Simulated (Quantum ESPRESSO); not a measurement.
# Energy-loss spectra of CaSe at finite momentum, part 2 of 2

What would EELS show for CaSe at finite q? The cell comes from an older database entry, whose edges can differ from later determinations, mostly by under a per cent.

Quantum ESPRESSO 7.5; DFT, PBE, plane waves with norm-conserving potentials (PseudoDojo), scalar-relativistic, Liouville-Lanczos linear response at finite momentum transfer.

So far. Step 2 (Ground state): There is a gap, 2.09 eV on this mesh (points off the mesh can give less).

The database entry behind the starting cell differs from later determinations by our own check (0.1 to 0.3 % short, probably kX units), so it need not match the best structure at ambient conditions.

## Step 4: Loss function, TDDFT (continued)

|q| = 0.30 Å⁻¹. The momentum lies along (1.00, 0.00, 0.00); sum at mesh points, not converged in k. The loss function −Im 1/ε(q,E), q = 0.30 Å⁻¹ by energy loss; read off at these points:

| energy loss (eV) | loss function −Im 1/ε(q,E), q = 0.30 Å⁻¹ |
| --- | --- |
| 0.0 | 0 |
| 2.0 | 0.00499 |
| 4.0 | 0.0137 |
| 6.0 | 0.0981 |
| 8.0 | 0.254 |
| 10.0 | 0.459 |
| 12.0 | 0.805 |
| 14.0 | 1.33 |
| 15.4 | 1.56 |
| 16.0 | 1.51 |
| 18.0 | 0.975 |
| 20.0 | 0.550 |
| 22.0 | 0.362 |
| 24.0 | 0.297 |
| 26.0 | 0.300 |
| 28.0 | 0.353 |
| 30.0 | 0.441 |
| 32.0 | 0.514 |
| 33.0 | 0.523 |
| 34.0 | 0.514 |
| 36.0 | 0.469 |
| 38.0 | 0.422 |
| 40.0 | 0.356 |

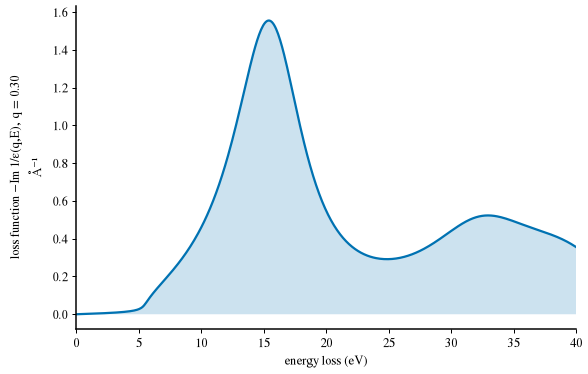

Loss function −Im 1/ε(q,E), q = 0.30 Å⁻¹, plotted against energy loss.

## Step 5: Loss function, RPA

Input file eels.in:

```
&lr_input
  prefix = 'x'
  outdir = './tmp'
  restart = .false.
/
&lr_control
  calculator = 'lanczos'
  itermax = 300
  q1 = 0.1996
  q2 = 0.0
  q3 = 0.0
  approximation = 'RPA_with_CLFE'
  pseudo_hermitian = .true.
/
```

Input file spectrum.in:

```
&lr_input
  prefix = 'x'
  outdir = './tmp'
  eels = .true.
  itermax0 = 300
  itermax = 20000
  extrapolation = 'osc'
  epsil = 0.02205
  units = 1
  start = 0.0
  end = 40
  increment = 0.08
/
```

The run is started by

```sh
$ mpirun -n 4 turbo_eels.x -nk 4 -in eels.in
$ turbo_spectrum.x -in spectrum.in
```

What it wrote:

```text
[banner, memory and clock lines left out]

     IMPORTANT: XC functional enforced from input :
     Exchange-correlation= PBE
                           (   1   4   3   4   0   0   0)
     Any further DFT definition will be discarded

     G-vector sticks info

     I. Timrov, N. Vast, R. Gebauer, and S. Baroni,
     Electron energy loss and inelastic x-ray scattering cross sections
     from time-dependent density-functional perturbation theory
     Phys. Rev. B 88, 064301 (2013); ibid. 91, 139901 (2015).

     I. Timrov, N. Vast, R. Gebauer, and S. Baroni,
[...]
Lanczos iteration:    299
     alpha(00000299)=  0.000000
     beta (00000299)= 36.245781
     gamma(00000299)= 36.245781
     z1=       1  0.000000000000000E+00  0.000000000000000E+00

     Lanczos iteration:    300
     alpha(00000300)=  0.000000
     beta (00000300)= 36.604662
     gamma(00000300)= 36.604662
     z1=       1 -0.538288189303878E-02  0.680670718206658E-14
     End of Lanczos iterations

     Finished linear response calculation...

                                        0.00s GPU  (     150 calls)
                                        0.00s GPU  (    2700 calls)

     US routines

     EELS routines
                                        0.00s GPU  (     150 calls)
```

The job ended after 3.6 min (4 MPI ranks of Arm Neoverse V2, shared host; peak memory 0.21 GiB).

This step gave:

* f-sum rule violated by: 64.08 %
* centre of weight of the strongest loss peak in the window: 15.31 eV

The loss function −Im 1/ε(q,E), q = 0.30 Å⁻¹ has structure finer than the step of the table below, so its rows give means over 5 eV, whole bins alone (the curve runs from 0 to 40 eV). Peaks (eV: height): 15.3: 1.44.

|q| = 0.30 Å⁻¹. The momentum lies along (1.00, 0.00, 0.00); sum at mesh points, not converged in k. The loss function −Im 1/ε(q,E), q = 0.30 Å⁻¹ by energy loss; means over each step:

| energy loss (eV) | loss function −Im 1/ε(q,E), q = 0.30 Å⁻¹ |
| --- | --- |
| 5 | 0.0665 |
| 10 | 0.480 |
| 15 | 1.25 |
| 20 | 0.627 |
| 25 | 0.341 |
| 30 | 0.404 |
| 35 | 0.397 |

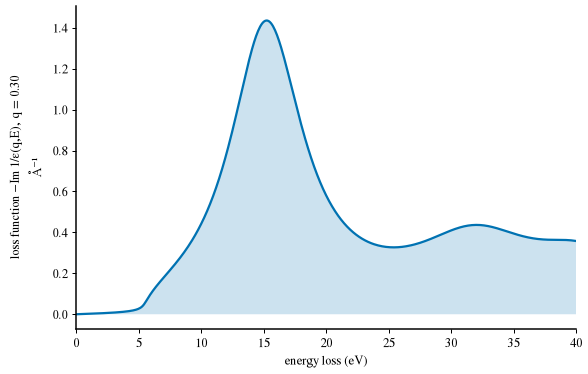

Loss function −Im 1/ε(q,E), q = 0.30 Å⁻¹ against energy loss.

The centre of weight of the strongest loss peak goes from 15.4 to 15.3 eV, at about the same cost.

## Step 6: Outcome

* centre of weight of the strongest loss peak in the window (loss function, TDDFT, q = 0.30 per Å): 15.4 eV
* centre of weight of the strongest loss peak in the window (loss function, RPA, q = 0.30 per Å): 15.3 eV

What this shows: The centre of weight of the loss peak changes by under 1 % in “loss function, RPA”. At q = 0.30 Å⁻¹ the loss function has distinct maxima near 15.4 eV and 33.0 eV. Heights and fine structure depend on the k-mesh and the broadening typed, and on the length of the Lanczos chain. The window ends at 40 eV, and stronger loss can lie above it. Excitons are missing, and the PBE gap shifts the onset of loss.

[Machine, clock, banner and «Message from routine» lines are left out of the logs.]

[Logs are printed without paths, hosts, clocks, repeated set-up lines and the standing remarks that a program may print on its own settings, such as how far it seeks lower states.]

[Hosts, paths, dates, database ids (printed as entryN), source tags and the programs' standing remarks are cut or masked in the printed files.]
